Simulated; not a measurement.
# SiN₂H+ (singlet): correlated methods under varied settings

Aim: run SiN₂H+ (singlet) at one geometry under a spread of methods and options, and see what each costs and gives.

The runs use an electronic-structure code, Gaussian basis; the settings change from run to run.

23 further runs of the same task are left out: 4 for a known fault of the program, 6 that didn't finish, 13 set aside as unsound or not needed. Runs told in other sessions of the task aren't counted.

## 1. The geometry

The geometry is a PBE0/def2-TZVP stationary point (not a proven minimum) of the parent state, kept for this charge and spin.

4 atoms, charge 1, spin multiplicity 1.

Atoms are counted from 1 here; the program's logs count them from 0.

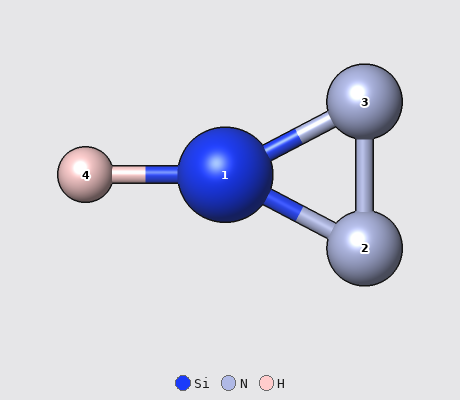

The structure; silicon blue, nitrogen light blue, hydrogen pink; atoms are numbered from 1 in the order of the file.

## 2. BCCD(T)/cc-pVDZ

in.yaml

```yaml
crystal:
  periodic: [false, false, false]
  atoms:
    - {symbol: Si, position_ang: [0.000000, 0.000000, 0.693477]}
    - {symbol: N, position_ang: [0.000000, -0.773207, -0.773173]}
    - {symbol: N, position_ang: [0.000000, 0.773207, -0.773173]}
    - {symbol: H, position_ang: [0.000000, 0.000000, 2.165363]}
basis:
  gaussian: {orbitals: cc-pVDZ}
total_charge: 1
magnetization: {spin_polarized: true, initial_magnetization: 0}
hamiltonian: {xc: {name: PBE}}
correlation: {method: bccd_t, electrons: outside_noble_gas}
accuracy: high
scf: {omitted_lower_state_checks: [cluster_reference]}
```

On the command line:

```console
dft run in.yaml --threads 1 --pin off --events-out ev --progress --plain --max-ram 2393MiB
```

Log:

```text
Functional definition: PBE
  name "PBE"
  cite "Perdew, Burke & Ernzerhof, Phys. Rev. Lett. 77, 3865 (1996) doi:10.1103/PhysRevLett.77.3865"
  parent pbe
  parameter kappa = 0.804
  parameter beta = 0.06672455060314922
  exchange = pbe_x(kappa = kappa, mu = beta*pi^2/3)
  correlation = pbe_c(beta = beta)
these checks for a lower state are left out or cut short: cluster_reference
1130 factors; integrals over basis functions are off by at most 3.2e-9 eV
mean field evaluation 1: about -10842.6541 eV, gradient 4.4e1 eV
mean field evaluation 2: about -10842.6463 eV, gradient 4.4e1 eV
mean field evaluation 4: about -10852.6438 eV, gradient 7.4e0 eV
mean field evaluation 8: about -10853.0559 eV, gradient 5.5e-2 eV
mean field evaluation 16: about -10853.0535 eV, gradient 5.5e-6 eV
mean field evaluation 32: about -10852.9247 eV, gradient 9.9e-1 eV
mean field -10853.05352640 eV, -398.8423606313 hartree, gradient 5.6e-9 eV, S^2 0.000000; 2 other end points of the search recorded, 0 dependent functions left out
7 core orbitals not correlated: weight in the atoms' cores, before any rotation towards them, 1.000 or more for the frozen orbitals, at most 0.000 for the correlated occupied ones
reference -10827.03345426 eV, -397.8861406173 hartree; 7, 7 occupied and 37, 37 virtual orbitals, 1130 factors
second order -12.59348546 eV of doubles, -0.65675179 eV of singles
cycle   1  -11.44391169 eV  change     1.8e0 eV  update   1.6e-1
cycle   2  -12.23108040 eV  change   -7.9e-1 eV  update   6.2e-2
cycle   3  -12.34063998 eV  change   -1.1e-1 eV  update   1.4e-2
cycle   4  -12.35589493 eV  change   -1.5e-2 eV  update   5.0e-3
cycle   5  -12.35730804 eV  change   -1.4e-3 eV  update   2.2e-3
cycle   6  -12.35620973 eV  change    1.1e-3 eV  update   7.4e-4
cycle   7  -12.35556335 eV  change    6.5e-4 eV  update   3.4e-4
cycle   8  -12.35585602 eV  change   -2.9e-4 eV  update   1.2e-4
cycle   9  -12.35582056 eV  change    3.5e-5 eV  update   4.4e-5
cycle  10  -12.35577052 eV  change    5.0e-5 eV  update   1.6e-5
cycle  11  -12.35577870 eV  change   -8.2e-6 eV  update   6.7e-6
cycle  12  -12.35577509 eV  change    3.6e-6 eV  update   3.0e-6
cycle  13  -12.35577819 eV  change   -3.1e-6 eV  update   1.1e-6
cycle  14  -12.35577877 eV  change   -5.8e-7 eV  update   3.5e-7
cycle  15  -12.35577822 eV  change    5.4e-7 eV  update   1.5e-7
cycle  16  -12.35577854 eV  change   -3.2e-7 eV  update   7.7e-8
cycle  17  -12.35577858 eV  change   -3.9e-8 eV  update   3.8e-8
cycle  18  -12.35577903 eV  change   -4.5e-7 eV  update   1.7e-7
cycle  19  -12.35577901 eV  change    2.3e-8 eV  update   6.4e-8
cycle  20  -12.35577910 eV  change   -9.1e-8 eV  update   2.6e-8
cycle  21  -12.35577912 eV  change   -1.5e-8 eV  update   9.2e-9
cycle  22  -12.35577911 eV  change    1.7e-9 eV  update   3.3e-9
cycle  23  -12.35577912 eV  change   -3.7e-9 eV  update   1.1e-9
cycle  24  -12.35577912 eV  change   1.6e-10 eV  update  4.0e-10
perturbative correction -0.73848754 eV, -0.0271389166 hartree
WARN: the results are in doubt because among natural orbitals full CI differs from the method by -0.084 eV
Total energy: -10840.12772092 eV, -398.3673460414 hartree
In doubt: among natural orbitals full CI differs from the method by -0.084 eV
Checks for a lower state left out: cluster_reference
```

Wall time 9 s (1 thread of Arm Neoverse V1, shared host); peak memory 0.28 GiB.

From the report: ⟨S²⟩ of the determinant 0.000 (pure singlet: 0.00); correlation -13.0943 eV; largest double amplitude 0.15. Mind the lines of doubt at the end of the log.

## 3. CCSD/def2-SVP

in.yaml

```yaml
crystal:
  periodic: [false, false, false]
  atoms:
    - {symbol: Si, position_ang: [0.000000, 0.000000, 0.693477]}
    - {symbol: N, position_ang: [0.000000, -0.773207, -0.773173]}
    - {symbol: N, position_ang: [0.000000, 0.773207, -0.773173]}
    - {symbol: H, position_ang: [0.000000, 0.000000, 2.165363]}
basis:
  gaussian: {orbitals: def2-SVP}
total_charge: 1
magnetization: {spin_polarized: false}
hamiltonian: {xc: {name: B3LYP}}
correlation: {method: ccsd, electrons: outside_noble_gas}
```

The command is unchanged.

Log:

```text
Functional definition: B3LYP
  name "B3LYP"
  cite "Stephens, Devlin, Chabalowski & Frisch, J. Phys. Chem. 98, 11623 (1994) doi:10.1021/j100096a001"
  cite "Becke, Phys. Rev. A 38, 3098 (1988) doi:10.1103/PhysRevA.38.3098"
  cite "Lee, Yang & Parr, Phys. Rev. B 37, 785 (1988) doi:10.1103/PhysRevB.37.785"
  cite "Vosko, Wilk & Nusair, Can. J. Phys. 58, 1200 (1980) doi:10.1139/p80-159"
  parameter a0 = 0.2
  parameter ax = 0.72
  parameter ac = 0.81
  exchange = (1 - a0 - ax)*slater_x + ax*b88_x + a0*exact_x
  correlation = (1 - ac)*vwn_rpa_c + ac*lyp_c
501 factors; integrals over basis functions are off by at most 1.0e-3 eV
mean field evaluation 1: about -10846.9267 eV, gradient 5.6e1 eV
mean field evaluation 2: about -10846.9246 eV, gradient 5.6e1 eV
mean field evaluation 4: about -10855.2764 eV, gradient 6.6e0 eV
mean field evaluation 8: about -10855.4295 eV, gradient 1.6e-1 eV
mean field evaluation 16: about -10855.4295 eV, gradient 4.2e-6 eV
mean field -10855.42953130 eV, -398.9296772008 hartree, gradient 4.2e-6 eV, S^2 0.000000; 0 other end points of the search recorded, 0 dependent functions left out
7 core orbitals not correlated: weight in the atoms' cores, before any rotation towards them, 1.000 or more for the frozen orbitals, at most 0.000 for the correlated occupied ones
reference -10822.04968635 eV, -397.7029905247 hartree; 7, 7 occupied and 37, 37 virtual orbitals, 501 factors
second order -12.31093151 eV of doubles, -0.45228076 eV of singles
cycle   1  -11.07554885 eV  change     1.7e0 eV  update   1.6e-1
cycle   2  -11.86937940 eV  change   -7.9e-1 eV  update   6.1e-2
cycle   3  -11.99654655 eV  change   -1.3e-1 eV  update   1.5e-2
cycle   4  -12.00648327 eV  change   -9.9e-3 eV  update   4.9e-3
cycle   5  -12.01081718 eV  change   -4.3e-3 eV  update   2.3e-3
cycle   6  -12.00882017 eV  change    2.0e-3 eV  update   7.5e-4
cycle   7  -12.00847529 eV  change    3.4e-4 eV  update   2.7e-4
cycle   8  -12.00858358 eV  change   -1.1e-4 eV  update   1.1e-4
cycle   9  -12.00839032 eV  change    1.9e-4 eV  update   4.0e-5
cycle  10  -12.00837788 eV  change    1.2e-5 eV  update   1.7e-5
WARN: the results are in doubt because among natural orbitals full CI differs from the method by -0.111 eV
Total energy: -10834.05806424 eV, -398.1442902724 hartree
In doubt: among natural orbitals full CI differs from the method by -0.111 eV
```

Wall time 1.5 s (1 thread of Arm Neoverse V1, shared host).

From the report: correlation -12.0084 eV; T1 0.011; largest double amplitude 0.15. The orbitals are Kohn-Sham ones, so correlation energy and T1 don't compare with those on Hartree-Fock orbitals. The program marks this result as in doubt; its last lines say why.

## 4. BCCD on RHF/cc-pVDZ

Edit in.yaml of step 3 so:

```diff
@@ -8,6 +8,6 @@
 basis:
-  gaussian: {orbitals: def2-SVP}
+  gaussian: {orbitals: cc-pVDZ}
 total_charge: 1
 magnetization: {spin_polarized: false}
-hamiltonian: {xc: {name: B3LYP}}
-correlation: {method: ccsd, electrons: outside_noble_gas}
+correlation: {method: bccd, electrons: outside_noble_gas}
+scf: {lower_state_search: off}
```

Same command.

Log:

```text
Functional definition: HF
  name "HF"
  cite "Fock, Z. Phys. 61, 126 (1930) doi:10.1007/BF01340294"
  parent pbe
  exchange = exact_x
  correlation = 0
these checks for a lower state are left out or cut short: stability, starts, cluster_reference, orbital_swaps, neighbouring_geometries, increment
503 factors; integrals over basis functions are off by at most 1.1e-3 eV
mean field evaluation 1: about -10824.6554 eV, gradient 3.3e1 eV
mean field evaluation 2: about -10824.6630 eV, gradient 3.3e1 eV
mean field evaluation 4: about -10828.0019 eV, gradient 2.3e0 eV
mean field evaluation 8: about -10828.0396 eV, gradient 7.1e-4 eV
mean field -10828.03959793 eV, -397.9231157151 hartree, gradient 9.4e-7 eV, S^2 0.000000; 0 other end points of the search recorded, 0 dependent functions left out
7 core orbitals not correlated: weight in the atoms' cores, before any rotation towards them, 1.000 or more for the frozen orbitals, at most 0.000 for the correlated occupied ones
reference -10828.03959793 eV, -397.9231157151 hartree; 7, 7 occupied and 37, 37 virtual orbitals, 503 factors
second order -11.29435653 eV of doubles, -0.00000000 eV of singles
cycle   1  -10.75884829 eV  change    5.4e-1 eV  update   1.3e-1
cycle   2  -11.37859846 eV  change   -6.2e-1 eV  update   4.7e-2
cycle   3  -11.47975034 eV  change   -1.0e-1 eV  update   2.4e-2
cycle   4  -11.47635363 eV  change    3.4e-3 eV  update   9.5e-3
cycle   5  -11.46798414 eV  change    8.4e-3 eV  update   4.5e-3
cycle   6  -11.46754013 eV  change    4.4e-4 eV  update   1.3e-3
cycle   7  -11.46626313 eV  change    1.3e-3 eV  update   4.3e-4
cycle   8  -11.46616690 eV  change    9.6e-5 eV  update   1.6e-4
cycle   9  -11.46607162 eV  change    9.5e-5 eV  update   5.7e-5
cycle  10  -11.46601721 eV  change    5.4e-5 eV  update   2.5e-5
cycle  11  -11.46604310 eV  change   -2.6e-5 eV  update   9.2e-6
cycle  12  -11.46603709 eV  change    6.0e-6 eV  update   3.6e-6
Total energy: -10839.50563502 eV, -398.3444848061 hartree
Checks for a lower state left out: stability, starts, cluster_reference, orbital_swaps, neighbouring_geometries, increment
```

Run time: 0.69 s. Hardware: 1 thread of Arm Neoverse V1, shared host.

From the report: correlation -11.4660 eV; largest double amplitude 0.15.

## 5. CCSD(T) on UHF/def2-SVP

Edit in.yaml of step 4 so:

```diff
@@ -8,6 +8,5 @@
 basis:
-  gaussian: {orbitals: cc-pVDZ}
+  gaussian: {orbitals: def2-SVP}
 total_charge: 1
-magnetization: {spin_polarized: false}
-correlation: {method: bccd, electrons: outside_noble_gas}
-scf: {lower_state_search: off}
+magnetization: {spin_polarized: true, initial_magnetization: 0}
+correlation: {method: ccsd_t, electrons: outside_noble_gas}
```

The command is unchanged.

Log:

```text
Functional definition: HF
  name "HF"
  cite "Fock, Z. Phys. 61, 126 (1930) doi:10.1007/BF01340294"
  parent pbe
  exchange = exact_x
  correlation = 0
501 factors; integrals over basis functions are off by at most 1.0e-3 eV
mean field evaluation 1: about -10819.3503 eV, gradient 2.3e1 eV
mean field evaluation 2: about -10819.3537 eV, gradient 2.3e1 eV
mean field evaluation 4: about -10822.6691 eV, gradient 1.6e0 eV
mean field evaluation 8: about -10822.7067 eV, gradient 6.0e-4 eV
mean field evaluation 16: about -10822.7728 eV, gradient 3.1e0 eV
mean field evaluation 32: about -10821.1751 eV, gradient 6.7e0 eV
mean field evaluation 64: about -10822.7067 eV, gradient 2.7e-5 eV
mean field evaluation 96: about -10817.3002 eV, gradient 9.2e-1 eV
mean field evaluation 128: about -10808.9709 eV, gradient 2.5e1 eV
mean field evaluation 160: about -10813.7612 eV, gradient 2.7e1 eV
mean field evaluation 192: about -10818.9675 eV, gradient 4.1e-4 eV
mean field evaluation 224: about -10817.0539 eV, gradient 4.8e-1 eV
mean field evaluation 256: about -10815.6060 eV, gradient 2.0e0 eV
mean field evaluation 288: about -10818.0160 eV, gradient 1.3e-1 eV
mean field evaluation 320: about -10821.6738 eV, gradient 3.8e-2 eV
mean field -10823.02403219 eV, -397.7387970738 hartree, gradient 2.0e-6 eV, S^2 0.535893; 13 other end points of the search recorded, 0 dependent functions left out
determinant -10823.02403219 eV, -397.7387970738 hartree, with singles and doubles -10834.16026086 eV, -398.1480459292 hartree
determinant -10821.73192407 eV, -397.6913129763 hartree, with singles and doubles -10832.63957257 eV, -398.0921616650 hartree
determinant -10821.67385440 eV, -397.6891789552 hartree, with singles and doubles -10832.67927179 eV, -398.0936205846 hartree
determinant -10820.26949112 eV, -397.6375695567 hartree, with singles and doubles -10830.39582936 eV, -398.0097056232 hartree
determinant -10822.70667626 eV, -397.7271344585 hartree, with singles and doubles -10834.20350262 eV, -398.1496350345 hartree
7 core orbitals not correlated: weight in the atoms' cores, before any rotation towards them, 1.000 or more for the frozen orbitals, at most 0.000 for the correlated occupied ones
reference -10823.02403219 eV, -397.7387970738 hartree; 7, 7 occupied and 37, 37 virtual orbitals, 501 factors
second order -9.83450496 eV of doubles, -0.00000000 eV of singles
cycle   1  -11.13760997 eV  change   -1.4e-3 eV  update   7.1e-3
cycle   2  -11.14735961 eV  change   -9.7e-3 eV  update   4.2e-3
cycle   3  -11.15445899 eV  change   -7.1e-3 eV  update   3.3e-3
cycle   4  -11.15773791 eV  change   -3.3e-3 eV  update   1.5e-3
cycle   5  -11.16567192 eV  change   -7.9e-3 eV  update   8.6e-4
cycle   6  -11.16860997 eV  change   -2.9e-3 eV  update   3.6e-4
cycle   7  -11.16895986 eV  change   -3.5e-4 eV  update   1.0e-4
cycle   8  -11.16886208 eV  change    9.8e-5 eV  update   4.1e-5
cycle   9  -11.16885380 eV  change    8.3e-6 eV  update   1.2e-5
perturbative correction -0.61441885 eV, -0.0225794762 hartree
Total energy: -10834.80730484 eV, -398.1718243566 hartree
```

It took 7 s on 1 thread of Arm Neoverse V1, shared host.

From the report: ⟨S²⟩ of the determinant 0.536 (pure singlet: 0.00); correlation -11.7833 eV; T1 0.081; largest double amplitude 0.10. The determinant of CCSD(T) (⟨S²⟩ 0.54) is far from a pure spin state, so its energy mixes those of several spin states; high orders of coupled cluster remove much of that, low ones don't.

## 6. CCSD on RHF/cc-pVDZ

Edit in.yaml of step 5 so:

```diff
@@ -8,5 +8,6 @@
 basis:
-  gaussian: {orbitals: def2-SVP}
+  gaussian: {orbitals: cc-pVDZ}
 total_charge: 1
-magnetization: {spin_polarized: true, initial_magnetization: 0}
-correlation: {method: ccsd_t, electrons: outside_noble_gas}
+magnetization: {spin_polarized: false}
+correlation: {method: ccsd, electrons: valence, diis_vectors: 4}
+output: {forces: true}
```

Same command.

Log:

```text
Functional definition: HF
  name "HF"
  cite "Fock, Z. Phys. 61, 126 (1930) doi:10.1007/BF01340294"
  parent pbe
  exchange = exact_x
  correlation = 0
503 factors; integrals over basis functions are off by at most 1.1e-3 eV
mean field evaluation 1: about -10824.6554 eV, gradient 3.3e1 eV
mean field evaluation 2: about -10824.6630 eV, gradient 3.3e1 eV
mean field evaluation 4: about -10828.0019 eV, gradient 2.3e0 eV
mean field evaluation 8: about -10828.0396 eV, gradient 7.1e-4 eV
mean field evaluation 16: about -10828.0295 eV, gradient 2.1e-1 eV
mean field -10828.03959793 eV, -397.9231157151 hartree, gradient 9.4e-7 eV, S^2 0.000000; 0 other end points of the search recorded, 0 dependent functions left out; unrestricted orbitals would lower it
7 core orbitals not correlated: weight in the atoms' cores, before any rotation towards them, 1.000 or more for the frozen orbitals, at most 0.000 for the correlated occupied ones
reference -10828.03959793 eV, -397.9231157151 hartree; 7, 7 occupied and 37, 37 virtual orbitals, 503 factors
second order -11.29435653 eV of doubles, -0.00000000 eV of singles
cycle   1  -10.74430881 eV  change    5.5e-1 eV  update   1.3e-1
cycle   2  -11.36938301 eV  change   -6.3e-1 eV  update   4.9e-2
cycle   3  -11.51726773 eV  change   -1.5e-1 eV  update   2.4e-2
cycle   4  -11.52200834 eV  change   -4.7e-3 eV  update   7.8e-3
cycle   5  -11.52215314 eV  change   -1.4e-4 eV  update   3.3e-3
cycle   6  -11.52075446 eV  change    1.4e-3 eV  update   1.0e-3
cycle   7  -11.52074997 eV  change    4.5e-6 eV  update   4.1e-4
cycle   8  -11.52075978 eV  change   -9.8e-6 eV  update   1.6e-4
cycle   9  -11.52077390 eV  change   -1.4e-5 eV  update   6.5e-5
cycle  10  -11.52080676 eV  change   -3.3e-5 eV  update   3.2e-5
cycle  11  -11.52079651 eV  change    1.0e-5 eV  update   1.1e-5
cycle  12  -11.52080612 eV  change   -9.6e-6 eV  update   4.5e-6
cycle  13  -11.52080547 eV  change    6.5e-7 eV  update   1.5e-6
WARN: the results are in doubt because among natural orbitals full CI differs from the method by -0.090 eV
the calculation of the forces begins
Total energy: -10839.56040341 eV, -398.3464975073 hartree
Atom 0 at     0.000000     0.000000     0.693477 Å, force    -0.000000     0.000000     4.520796 eV/Å
Atom 1 at     0.000000    -0.773207    -0.773173 Å, force     0.000000     3.197483    -2.243569 eV/Å
Atom 2 at     0.000000     0.773207    -0.773173 Å, force     0.000000    -3.197483    -2.243568 eV/Å
Atom 3 at     0.000000     0.000000     2.165363 Å, force    -0.000000     0.000000    -0.033658 eV/Å
Dipole moment:     0.000000    -0.000000     1.033912 e Å
In doubt: among natural orbitals full CI differs from the method by -0.090 eV
```

Wall time 1.6 s (1 thread of Arm Neoverse V1, shared host).

From the report: correlation -11.5208 eV; T1 0.027; largest double amplitude 0.15. The program marks this result as in doubt; its last lines say why.

[end of part 1 of 2]
